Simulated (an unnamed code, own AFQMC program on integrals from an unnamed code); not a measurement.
# CHB (singlet): AFQMC on the coupled-cluster ladder at angle C2–B1–H3 = 180.0°, 6-31G, part 2 of 3

unnamed code, Gaussian basis, and an in-house AFQMC program on its integrals; all values are calculated; 6-31G, frozen cores. Earlier steps stand in the parts before.

### 14 Phaseless AFQMC, CISD trial on RHF

It reads the integrals that the CCSD(T) run on this determinant wrote.

The run is started by

```
$ afqmc ham --method phaseless --trial cisd --walkers 4000 --populations 20 --least-time 60 --time-step 0.005 --steps-per-block 50 --equilibration-blocks 28 --max-blocks 4000 --target-error 0.00017 --factor-cut 1e-05 --seed 6980 --release-times 0.24,0.51,0.99,1.62,2.4 --release-step 0.03 --release-every 3 --taylor-order 6
```

Log:

```text
orbitals 18  electrons 4 4  factors 112 of 285
reference energy -62.86728990 Eh
CCSD correlation -0.13792524 Eh in 16 cycles, weight of the determinant in the CISD state 0.8811
energy of the start -63.005219 Eh
 block  time / (1/Eh)  mean weight  energy / Eh
     1     0.250  0.9999  -63.003971
     2     0.500  0.9998  -63.004470
     3     0.750  0.9998  -63.005516
     4     1.000  1.0001  -63.006402
     5     1.250  0.9999  -63.006998
     6     1.500  0.9999  -63.007493
     7     1.750  1.0000  -63.008068
     8     2.000  1.0000  -63.008195
     9     2.250  1.0000  -63.008730
    10     2.500  1.0000  -63.009335
    11     2.750  0.9998  -63.008679
    12     3.000  1.0002  -63.009006
    13     3.250  1.0000  -63.008722
    14     3.500  1.0000  -63.009355
    15     3.750  0.9999  -63.009649
    16     4.000  1.0000  -63.010162
    17     4.250  1.0001  -63.009675
    18     4.500  0.9999  -63.009251
    19     4.750  0.9999  -63.009437
    20     5.000  0.9999  -63.009753
    21     5.250  1.0000  -63.009984
    22     5.500  1.0001  -63.010162
    23     5.750  1.0000  -63.009940
    24     6.000  1.0000  -63.010607
    25     6.250  1.0000  -63.009539
    26     6.500  0.9997  -63.009930
    27     6.750  1.0001  -63.010358
    28     7.000  0.9999  -63.009641
    29     7.250  0.9996  -63.008947
    30     7.500  1.0000  -63.008915
    31     7.750  0.9997  -63.010011
    32     8.000  1.0000  -63.009480
    33     8.250  0.9998  -63.009637
    34     8.500  0.9998  -63.009654
    35     8.750  0.9998  -63.009923
    36     9.000  1.0000  -63.009265
    37     9.250  1.0000  -63.010009
    38     9.500  1.0000  -63.009518
    39     9.750  1.0001  -63.010450
    40    10.000  1.0000  -63.010562
    41    10.250  1.0003  -63.012005
    42    10.500  1.0001  -63.010474
    43    10.750  1.0002  -63.010070
    44    11.000  0.9999  -63.010169
    45    11.250  0.9999  -63.010177
    46    11.500  1.0001  -63.010568
    47    11.750  0.9998  -63.010973
    48    12.000  0.9999  -63.011500
    49    12.250  1.0001  -63.010345
    50    12.500  0.9999  -63.011298
    51    12.750  1.0002  -63.010996
    52    13.000  1.0001  -63.011780
    53    13.250  1.0000  -63.011592
    54    13.500  0.9998  -63.011326
    55    13.750  1.0000  -63.009816
    56    14.000  1.0000  -63.011600
    57    14.250  1.0001  -63.011843
    58    14.500  1.0001  -63.011163
    59    14.750  1.0001  -63.010805
    60    15.000  1.0003  -63.011842
    61    15.250  0.9996  -63.011216
    62    15.500  0.9999  -63.011364
    63    15.750  0.9997  -63.011767
    64    16.000  1.0002  -63.011330
    65    16.250  1.0002  -63.010548
    66    16.500  0.9999  -63.010165
    67    16.750  0.9997  -63.010516
    68    17.000  1.0002  -63.010476
    69    17.250  0.9998  -63.011197
    70    17.500  0.9999  -63.010234
    71    17.750  1.0001  -63.009862
    72    18.000  1.0000  -63.010945
    73    18.250  0.9997  -63.011700
    74    18.500  1.0001  -63.011605
    75    18.750  1.0003  -63.011940
    76    19.000  1.0003  -63.012191
    77    19.250  1.0001  -63.011131
    78    19.500  0.9997  -63.010888
error from the spread of 20 populations
released: time / (1/Eh)  energy / Eh  error  mean overlap
  0.24  -63.010842  0.000187  1.0017
  0.51  -63.011040  0.000163  1.0010
  0.99  -63.011135  0.000152  1.0026
  1.62  -63.011286  0.000196  1.0001
  2.40  -63.011013  0.000220  1.0036
energy -63.010716 +/- 0.000155 Eh
```

Hardware: 1 × NVIDIA H100 80GB HBM3 with 2 threads of AMD EPYC 7R13 (Zen 3), shared host.

Energy -1714.6089 ± 0.0042 eV. Caveats: constraint bias not in the error.

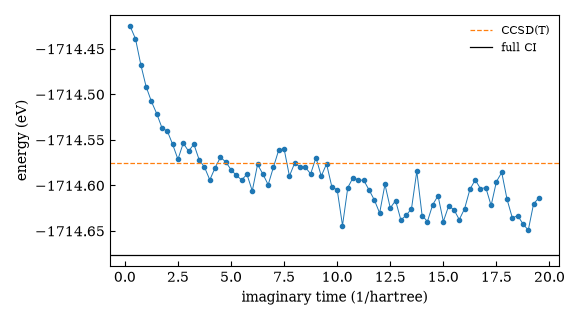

Block energies along the walk.

### 15 Phaseless AFQMC, single-determinant trial on RHF

It reads the integrals that the CCSD(T) run on this determinant wrote.

The run is started by

```
$ afqmc ham --method phaseless --trial hf --walkers 4000 --populations 20 --least-time 40 --time-step 0.005 --steps-per-block 20 --equilibration-blocks 112 --max-blocks 4000 --target-error 0.0008500000000000001 --factor-cut 1e-05 --seed 4436 --taylor-order 6
```

Log:

```text
orbitals 18  electrons 4 4  factors 112 of 285
reference energy -62.86728990 Eh
CCSD correlation -0.13792524 Eh in 16 cycles, weight of the determinant in the CISD state 0.8811
energy of the start -62.867290 Eh
 block  time / (1/Eh)  mean weight  energy / Eh
     1     0.100  1.0004  -62.888400
     2     0.200  1.0005  -62.906622
     3     0.300  1.0007  -62.920207
     4     0.400  1.0009  -62.931989
     5     0.500  1.0006  -62.941068
     6     0.600  1.0007  -62.949817
     7     0.700  1.0005  -62.957719
     8     0.800  1.0005  -62.963837
     9     0.900  1.0005  -62.966846
    10     1.000  1.0004  -62.970065
    12     1.200  1.0001  -62.977529
    23     2.300  1.0000  -62.996684
    34     3.400  1.0002  -63.008454
    45     4.500  0.9997  -63.006939
    56     5.600  0.9998  -63.007646
    67     6.700  0.9999  -63.008465
    78     7.800  1.0000  -63.006839
    89     8.900  1.0000  -63.007322
   100    10.000  1.0001  -63.009059
   111    11.100  1.0000  -63.006568
   122    12.200  1.0001  -63.018874
   133    13.300  1.0000  -63.014460
   144    14.400  0.9997  -63.013260
   155    15.500  1.0000  -63.014110
   166    16.600  0.9999  -63.014145
   177    17.700  1.0001  -63.007041
   188    18.800  0.9999  -63.008182
   199    19.900  1.0001  -63.012526
   210    21.000  1.0000  -63.010319
   221    22.100  0.9998  -63.012429
   232    23.200  1.0002  -63.014475
   243    24.300  1.0005  -63.017829
   254    25.400  1.0001  -63.009927
   265    26.500  1.0001  -63.012177
   276    27.600  0.9998  -63.014318
   287    28.700  1.0001  -63.006931
   298    29.800  1.0002  -63.017356
   309    30.900  0.9999  -63.011729
   320    32.000  1.0000  -63.011387
   331    33.100  0.9997  -63.019581
   342    34.200  1.0000  -63.017340
   353    35.300  1.0003  -63.028769
   364    36.400  0.9999  -63.016186
   375    37.500  0.9999  -63.016188
   386    38.600  1.0001  -63.024010
   397    39.700  0.9999  -63.015367
   408    40.800  1.0000  -63.015016
   419    41.900  0.9998  -63.011779
   430    43.000  1.0003  -63.023181
   441    44.100  1.0000  -63.021663
error from the spread of 20 populations
energy -63.014458 +/- 0.000833 Eh
```

Energy -1714.7107 ± 0.0227 eV. Caveats: constraint bias not in the error.

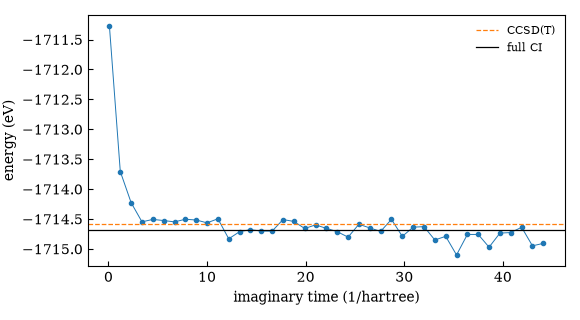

Block energies along the walk.

### 16 Free-projection AFQMC, CISD trial on RHF

It reads the integrals that the CCSD(T) run on this determinant wrote.

The run is started by

```
$ afqmc ham --method free --trial cisd --walkers 4000 --time-step 0.03 --max-blocks 4000 --target-error 0.00034 --factor-cut 1e-05 --seed 9887 --times 0,0.3,0.6,1.2,1.8,2.4,3.6,4.8,6 --taylor-order 8
```

Log:

```text
orbitals 18  electrons 4 4  factors 112 of 285
reference energy -62.86728990 Eh
CCSD correlation -0.13792524 Eh in 16 cycles, weight of the determinant in the CISD state 0.8811
repeat  energy at the last time / Eh  error
    10  -63.011012  0.000226
    20  -63.010925  0.000161
    30  -63.011267  0.000323
time / (1/Eh)  energy / Eh  error  mean overlap
  0.00  -63.005290  0.000044  1.1355
  0.30  -63.007861  0.000039  1.1364
  0.60  -63.009038  0.000042  1.1390
  1.20  -63.010093  0.000042  1.1394
  1.80  -63.010487  0.000062  1.1429
  2.40  -63.010663  0.000050  1.1435
  3.60  -63.010774  0.000089  1.1497
  4.80  -63.010876  0.000083  1.1633
  6.00  -63.011246  0.000313  1.1711
energy -63.011246 +/- 0.000313 Eh
```

Energy -1714.6233 ± 0.0085 eV. The run doesn't count as converged. Caveats: remainder of the start not in the error; phase noise grows fast.

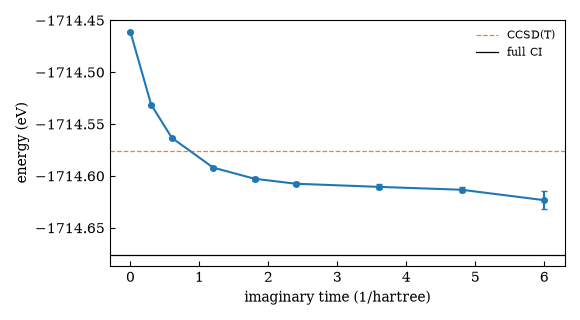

Energy against projection time, with error bars.

### 17 Free-projection AFQMC, CISD trial on RHF (settings varied)

It reads the integrals that the CCSD(T) run on this determinant wrote.

The run is started by

```
$ afqmc ham --method free --trial cisd --walkers 20 --time-step 0.05 --max-blocks 30 --target-error 0.00068 --factor-cut 1e-05 --seed 4586 --times 0,2,5,8,12 --taylor-order 6
```

Log:

```text
orbitals 18  electrons 4 4  factors 112 of 285
reference energy -62.86728990 Eh
CCSD correlation -0.13792524 Eh in 16 cycles, weight of the determinant in the CISD state 0.8811
repeat  energy at the last time / Eh  error
    10  -63.002479  0.033303
    20  -63.010245  0.014652
    30  -63.002038  0.008840
time / (1/Eh)  energy / Eh  error  mean overlap
  0.00  -63.005206  0.000644  1.1437
  2.00  -63.010528  0.000855  1.2123
  5.00  -63.010841  0.001405  1.0710
  8.00  -63.014561  0.004592  1.0977
 12.00  -63.002038  0.008840  1.0231
energy -63.002038 +/- 0.008840 Eh
```

Hardware: 1 × NVIDIA H100 80GB HBM3 with 2 threads of AMD EPYC 7R13 (Zen 3), shared host.

Energy -1714.3728 ± 0.2406 eV. The run doesn't count as converged. Caveats: remainder of the start not in the error; phase noise grows fast; error above the target.

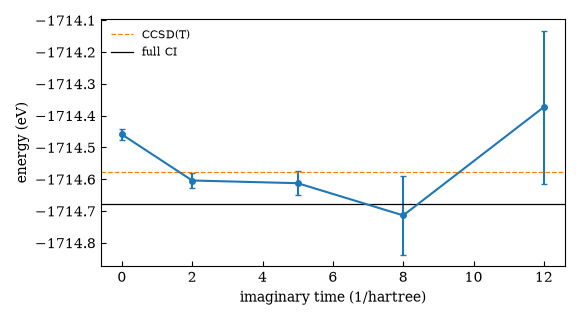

Energy against projection time, with error bars.

### 18 UHF

in.yaml

```yaml
crystal:
  periodic: [false, false, false]
  atoms:
    - {symbol: B, position_ang: [0.000000, 0.000000, 0.095674]}
    - {symbol: C, position_ang: [0.000000, 0.000000, -1.368483]}
    - {symbol: H, position_ang: [0.000000, 0.000000, 1.272810]}
basis:
  gaussian: {orbitals: 6-31G}
magnetization: {spin_polarized: true, initial_magnetization: 0}
hamiltonian: {xc: hf}
output: {orbitals: {seedname: orbitals}}
```

The run is started by

```
$ dft run in.yaml --threads 1 --pin off --events-out ev --progress --plain --max-ram 16896MiB --backend cuda --devices 0, --max-vram 18GiB
```

Log (excerpt; [...] marks lines left out):

```text
Functional definition: HF
  name "HF"
  cite "Fock, Z. Phys. 61, 126 (1930) doi:10.1007/BF01340294"
  parent pbe
[...]
285 factors; integrals over basis functions are off by at most 2.2e-4 eV
[...]
mean field -1711.63160348 eV, -62.9013012423 hartree, gradient 8.3e-6 eV, S^2 1.000000; 9 other end points of the search recorded, 0 dependent functions left out
reference -1711.63160348 eV, -62.9013012423 hartree; 6, 6 occupied and 14, 14 virtual orbitals, 285 factors
Total energy: -1711.63160348 eV, -62.9013012423 hartree
```

Wall time 2.1 s (1 × NVIDIA H100 80GB HBM3 with 1 thread of AMD EPYC 7R13 (Zen 3), shared host); peak host memory 1.5 GiB.

From the report: ⟨S²⟩ of the determinant 1.000 (pure singlet: 0.00). The determinant is far from a pure spin state, so its energy mixes those of several spin states (harmless only where they are near-degenerate, as at dissociation).

### 19 CCSD(T) on UHF

Edit in.yaml of step 18 so:

```diff
@@ -9,3 +9,2 @@
 magnetization: {spin_polarized: true, initial_magnetization: 0}
-hamiltonian: {xc: hf}
-output: {orbitals: {seedname: orbitals}}
+correlation: {method: ccsd_t, electrons: outside_noble_gas, hamiltonian_folder: ham}
```

Launched as before.

Log (excerpt; [...] marks lines left out):

```text
Functional definition: HF
  name "HF"
  cite "Fock, Z. Phys. 61, 126 (1930) doi:10.1007/BF01340294"
  parent pbe
[...]
285 factors; integrals over basis functions are off by at most 2.2e-4 eV
[...]
mean field -1711.63160348 eV, -62.9013012423 hartree, gradient 9.8e-7 eV, S^2 1.000000; 26 other end points of the search recorded, 0 dependent functions left out
determinant -1711.63160348 eV, -62.9013012423 hartree, with singles and doubles -1715.00465194 eV, -63.0252584868 hartree
[...]
reference -1711.63160348 eV, -62.9013012423 hartree; 4, 4 occupied and 14, 14 virtual orbitals, 285 factors
second order -2.63265776 eV of doubles, -0.00000000 eV of singles
cycle   1  -3.40643827 eV  change   -2.3e-6 eV  update   3.3e-6
perturbative correction -0.17648731 eV, -0.0064857891 hartree
WARN: the results are in doubt because among natural orbitals full CI differs from the method by +0.582 eV
Total energy: -1715.21452906 eV, -63.0329713289 hartree
In doubt: among natural orbitals full CI differs from the method by +0.582 eV
```

It took 12 s on 1 × NVIDIA H100 80GB HBM3 with 1 thread of AMD EPYC 7R13 (Zen 3), shared host; peak host memory 1.5 GiB.

From the report: ⟨S²⟩ of the determinant 1.000 (pure singlet: 0.00); correlation -3.5829 eV; T1 0.014; largest double amplitude 0.27. The determinant is far from a pure spin state, so its energy mixes those of several spin states (harmless only where they are near-degenerate, as at dissociation). The program marks this result as in doubt; its last lines say why.

This run also writes the integrals to the folder ham.

### 20 Full CI

in.yaml

```yaml
hamiltonian:
  integrals:
    folder: ../ham
correlation: {method: fci}
```

The command is unchanged.

Log:

```text
Functional definition: HF
  name "HF"
  cite "Fock, Z. Phys. 61, 126 (1930) doi:10.1007/BF01340294"
  parent pbe
  exchange = exact_x
  correlation = 0
reference -1710.70111734 eV, -62.8671065075 hartree; 4, 4 occupied and 14, 14 virtual orbitals, 285 factors
state -1714.67624097 eV, -63.0131896063 hartree
Total energy: -1714.67624097 eV, -63.0131896063 hartree
```

It took 7 s on 1 × NVIDIA H100 80GB HBM3 with 1 thread of AMD EPYC 7R13 (Zen 3), shared host; peak host memory 1.5 GiB.

From the report: 2,340,352 determinants.

### 21 CCSDT(Q) on UHF

in.yaml

```yaml
crystal:
  periodic: [false, false, false]
  atoms:
    - {symbol: B, position_ang: [0.000000, 0.000000, 0.095674]}
    - {symbol: C, position_ang: [0.000000, 0.000000, -1.368483]}
    - {symbol: H, position_ang: [0.000000, 0.000000, 1.272810]}
basis:
  gaussian: {orbitals: 6-31G}
magnetization: {spin_polarized: true, initial_magnetization: 0}
correlation: {method: ccsdt_q, electrons: outside_noble_gas}
```

The command is unchanged.

Log (excerpt; [...] marks lines left out):

```text
Functional definition: HF
  name "HF"
  cite "Fock, Z. Phys. 61, 126 (1930) doi:10.1007/BF01340294"
  parent pbe
[...]
443 factors; integrals over basis functions are off by at most 8.5e-8 eV
[...]
mean field -1711.63164148 eV, -62.9013026389 hartree, gradient 1.6e-6 eV, S^2 1.000000; 26 other end points of the search recorded, 0 dependent functions left out
determinant -1711.63164148 eV, -62.9013026389 hartree, with singles and doubles -1715.00469527 eV, -63.0252600794 hartree
[...]
second order -2.63267665 eV of doubles, -0.00000000 eV of singles
cycle   1  -3.07526512 eV  change   -4.4e-1 eV  update   7.0e-2
[...]
cycle  25  -3.80559885 eV  change    2.5e-7 eV  update   6.9e-8
perturbative correction -0.04702478 eV, -0.0017281288 hartree
WARN: the results are in doubt because among natural orbitals full CI differs from the method by +0.754 eV
Total energy: -1715.48426512 eV, -63.0428839461 hartree
In doubt: among natural orbitals full CI differs from the method by +0.754 eV
```

Run time: 26 s. Hardware: 1 × NVIDIA H100 80GB HBM3 with 1 thread of AMD EPYC 7R13 (Zen 3), shared host; peak host memory 1.5 GiB.

From the report: ⟨S²⟩ of the determinant 1.000 (pure singlet: 0.00); correlation -3.8526 eV; T1 0.013; largest double amplitude 0.89. The determinant is far from a pure spin state, so its energy mixes those of several spin states (harmless only where they are near-degenerate, as at dissociation). The program marks this result as in doubt; its last lines say why.

### 22 CCSDTQ on UHF

Edit in.yaml of step 21 so:

```diff
@@ -9,2 +9,2 @@
 magnetization: {spin_polarized: true, initial_magnetization: 0}
-correlation: {method: ccsdt_q, electrons: outside_noble_gas}
+correlation: {method: ccsdtq, electrons: outside_noble_gas}
```

Same command.

Log (excerpt; [...] marks lines left out):

```text
Functional definition: HF
  name "HF"
  cite "Fock, Z. Phys. 61, 126 (1930) doi:10.1007/BF01340294"
  parent pbe
[...]
443 factors; integrals over basis functions are off by at most 8.5e-8 eV
[...]
mean field -1711.63164148 eV, -62.9013026389 hartree, gradient 1.6e-6 eV, S^2 1.000000; 26 other end points of the search recorded, 0 dependent functions left out
determinant -1711.63164148 eV, -62.9013026389 hartree, with singles and doubles -1715.00469527 eV, -63.0252600794 hartree
[...]
reference -1711.63164148 eV, -62.9013026389 hartree; 4, 4 occupied and 14, 14 virtual orbitals, 443 factors
second order -2.63267665 eV of doubles, -0.00000000 eV of singles
cycle   1  -3.07526680 eV  change   -4.4e-1 eV  update   7.0e-2
[...]
cycle  23  -3.84126492 eV  change    7.3e-8 eV  update   5.3e-7
WARN: the results are in doubt because among natural orbitals full CI differs from the method by +0.751 eV
Total energy: -1715.47290641 eV, -63.0424665212 hartree
In doubt: among natural orbitals full CI differs from the method by +0.751 eV
```

Run time: 37 s. Hardware: 1 × NVIDIA H100 80GB HBM3 with 1 thread of AMD EPYC 7R13 (Zen 3), shared host; peak host memory 1.5 GiB.

From the report: ⟨S²⟩ of the determinant 1.000 (pure singlet: 0.00); correlation -3.8413 eV; T1 0.013; largest double amplitude 0.95. The determinant is far from a pure spin state, so its energy mixes those of several spin states (harmless only where they are near-degenerate, as at dissociation). Mind the lines of doubt at the end of the log.

### 23 Phaseless AFQMC, CISD trial on UHF

It reads the integrals that the CCSD(T) run on this determinant wrote.

The run is started by

```
$ afqmc ham --method phaseless --trial cisd --walkers 4000 --populations 20 --least-time 60 --time-step 0.005 --steps-per-block 50 --equilibration-blocks 28 --max-blocks 4000 --target-error 0.00017 --factor-cut 1e-05 --start spin_pure --seed 6980 --release-times 0.24,0.51,0.99,1.62,2.4 --release-step 0.03 --release-every 3 --taylor-order 6
```

Log:

```text
orbitals 18  electrons 4 4  factors 112 of 285
reference energy -62.90130124 Eh
CCSD correlation -0.12518425 Eh in 12 cycles, weight of the determinant in the CISD state 0.8530
energy of the start -63.047193 Eh
 block  time / (1/Eh)  mean weight  energy / Eh
     1     0.250  0.9993  -63.030444
     2     0.500  0.9995  -63.022088
     3     0.750  0.9996  -63.018054
     4     1.000  0.9999  -63.015757
     5     1.250  0.9998  -63.014059
     6     1.500  0.9999  -63.013719
     7     1.750  1.0000  -63.012844
     8     2.000  1.0000  -63.012240
     9     2.250  1.0000  -63.012845
    10     2.500  1.0000  -63.012985
    11     2.750  0.9998  -63.012675
    12     3.000  1.0001  -63.013246
    13     3.250  1.0000  -63.012614
    14     3.500  1.0000  -63.012516
    15     3.750  1.0000  -63.012993
    16     4.000  1.0000  -63.012942
    17     4.250  1.0000  -63.013098
    18     4.500  0.9999  -63.013004
    19     4.750  1.0000  -63.012638
    20     5.000  0.9999  -63.013245
    21     5.250  1.0000  -63.012783
    22     5.500  1.0001  -63.012505
    23     5.750  1.0002  -63.012709
    24     6.000  1.0000  -63.012884
    25     6.250  1.0000  -63.013997
    26     6.500  0.9999  -63.013414
    27     6.750  1.0001  -63.012809
    28     7.000  0.9997  -63.012980
    29     7.250  0.9998  -63.012691
    30     7.500  0.9997  -63.013127
    31     7.750  0.9996  -63.013573
    32     8.000  1.0000  -63.013023
    33     8.250  0.9998  -63.013120
    34     8.500  0.9998  -63.013473
    35     8.750  0.9999  -63.013832
    36     9.000  1.0000  -63.013197
    37     9.250  0.9998  -63.012775
    38     9.500  1.0001  -63.012939
    39     9.750  1.0002  -63.013056
    40    10.000  1.0002  -63.013725
    41    10.250  0.9999  -63.013919
    42    10.500  0.9999  -63.014662
    43    10.750  1.0003  -63.013686
    44    11.000  1.0001  -63.013864
    45    11.250  0.9998  -63.013588
    46    11.500  1.0000  -63.011620
    47    11.750  1.0001  -63.011967
    48    12.000  0.9998  -63.013176
    49    12.250  1.0001  -63.012549
    50    12.500  1.0000  -63.012461
    51    12.750  1.0000  -63.013014
    52    13.000  1.0003  -63.013611
    53    13.250  1.0003  -63.013683
    54    13.500  1.0001  -63.013154
    55    13.750  1.0000  -63.013304
    56    14.000  1.0002  -63.013522
    57    14.250  1.0000  -63.013103
    58    14.500  1.0000  -63.012761
    59    14.750  0.9997  -63.011952
    60    15.000  1.0000  -63.012349
    61    15.250  0.9997  -63.013063
    62    15.500  1.0002  -63.013057
    63    15.750  0.9999  -63.012643
    64    16.000  1.0003  -63.012657
    65    16.250  0.9998  -63.012057
    66    16.500  0.9995  -63.012931
    67    16.750  0.9999  -63.013036
    68    17.000  1.0003  -63.013349
    69    17.250  0.9999  -63.012368
    70    17.500  1.0002  -63.013487
    71    17.750  1.0000  -63.013611
    72    18.000  0.9998  -63.013030
    73    18.250  0.9997  -63.012598
    74    18.500  1.0003  -63.012194
    75    18.750  1.0005  -63.012407
    76    19.000  1.0001  -63.012666
    77    19.250  1.0004  -63.013327
    78    19.500  0.9998  -63.012528
error from the spread of 20 populations
released: time / (1/Eh)  energy / Eh  error  mean overlap
  0.24  -63.013156  0.000136  1.0010
  0.51  -63.013032  0.000152  1.0022
  0.99  -63.012853  0.000222  1.0030
  1.62  -63.012727  0.000187  1.0025
  2.40  -63.012926  0.000238  0.9997
energy -63.013030 +/- 0.000139 Eh
```

Energy -1714.6719 ± 0.0038 eV. Caveats: constraint bias not in the error; large difference.

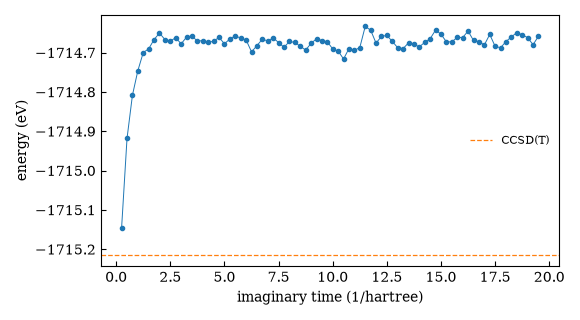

Block energies along the walk.

(Part 2 of 3 ends here.)
